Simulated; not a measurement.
**BiSb (R3m): scan of one input key**

The task is a scan of one input key, for BiSb (R3m).

Computed with an electronic-structure code through its Python package. Level of theory: DFT LDA, plane waves, PAW.

## 1. The structure

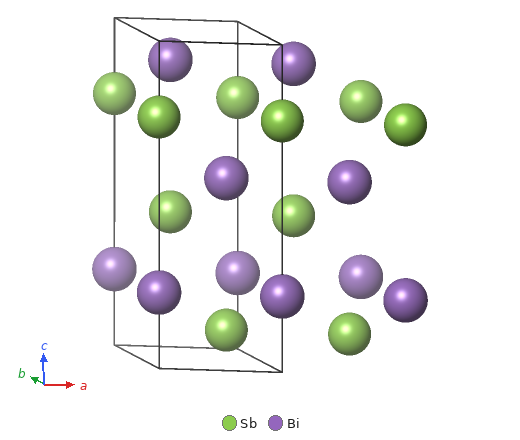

The starting structure, viewed slightly off an axis; antimony green, bismuth purple. 2×1×1 cells are drawn. The cell is the conventional one. Atoms on cell faces are repeated.

The script holds or builds the structure itself.

## 2. The code

Input file bisb_edit.py:

```python
import dft as az
import pandas as pd
from pymatgen.core import Lattice, Structure
from pymatgen.io.ase import AseAtomsAdaptor

FUNCTIONAL = "LDA"
FILLING = "Fixed"


def main() -> None:
    pmg_structure = Structure(
        Lattice([(2.226296, 1.285352, 3.97515), (-2.226296, 1.285352, 3.97515), (0.0, -2.570705, 3.97515)]),
        ["Sb", "Bi"],
        [
            (0.768031, 0.768031, 0.768031),
            (0.231967, 0.231967, 0.231967),
        ],
    )
    bisb = az.Crystal.from_ase(AseAtomsAdaptor.get_atoms(pmg_structure))

    base = (
        bisb.calculation()
        .functional(FUNCTIONAL)
        .kpoints(6)
        .occupations(FILLING)
        .band_table()
    )
    typed = base.input()
    rows = []
    for value in [0.0001, 1e-06, 1e-08]:
        edited = typed.set(az.key.scf.convergence.dr2_threshold, value)
        r = az.Session.from_dict(edited).plan().execute().report
        rows.append((value, r["free_energy_ev"], r["n_iterations"], len(r["eigenvalues_ev"][0]) if "eigenvalues_ev" in r else 0))
    print(pd.DataFrame(rows, columns=["threshold eV", "F eV", "iterations", "bands listed"]).round(4).to_string(index=False))
    print(edited.to_yaml())


if __name__ == "__main__":
    main()
```

## 3. Running it

Command:

```bash
$ python bisb_edit.py
```

The log of the run:

```text
DeckWarning: basis.ecutwfc = 420 eV, auto-derived from the records' recommended cutoffs: set by Sb (normal level)
 threshold eV        F eV  iterations  bands listed
       0.0001 -18421.6613           6            19
       0.0000 -18421.6613           6            19
       0.0000 -18421.6613           7            19
crystal:
  lattice:
    - [2.226296, 1.285352, 3.97515]
    - [-2.226296, 1.285352, 3.97515]
    - [0.0, -2.570705, 3.97515]
  atoms:
    - { symbol: Sb, position: [0.7680310000000001, 0.7680310000000001, 0.7680310000000001] }
    - { symbol: Bi, position: [0.23196699999999998, 0.23196699999999998, 0.23196699999999998] }
kpoints:
  mp_grid:
    grid: [6, 6, 6]
hamiltonian:
  xc: lda
scf:
  occupations:
    method: fixed
  convergence:
    dr2_threshold: 1.0e-08
output:
  eigenvalues: true
```

(Warnings from the package without file and line, repeats left out.)

Run time: 11 s. Hardware: 1 thread of Intel Xeon Platinum 8488C (Sapphire Rapids), shared host; peak memory 0.54 GiB.

## 4. The runs side by side

One row for each of the 3 runs:

```csv
run,scf.convergence.dr2_threshold,energy from run 3 (meV/atom),gap on the mesh (eV),SCF cycles,CPU time (s)
1,0.0001,0.00,0.11,6,3
2,1e-06,0.00,0.11,6,2.6
3,1e-08,0.00,0.11,7,2.8
```

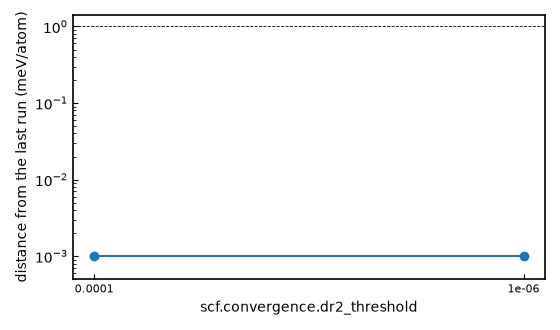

How far each run lies from the last one; the dashed line marks 1 meV/atom.

## 5. Results

| quantity | value |
| --- | --- |
| runs compared | 3 |
| last run but one, from the last | +0.00 meV/atom |
| within 5 meV/atom of the last run from | 0.0001 |

In words: From scf.convergence.dr2_threshold 0.0001 on, the energy stays within 1 meV/atom of the last run. Caveats:
- Spin-orbit coupling, which matters for elements this heavy, is left out.
- The structure comes from a database of computed cells and needn't be a stable or known phase.
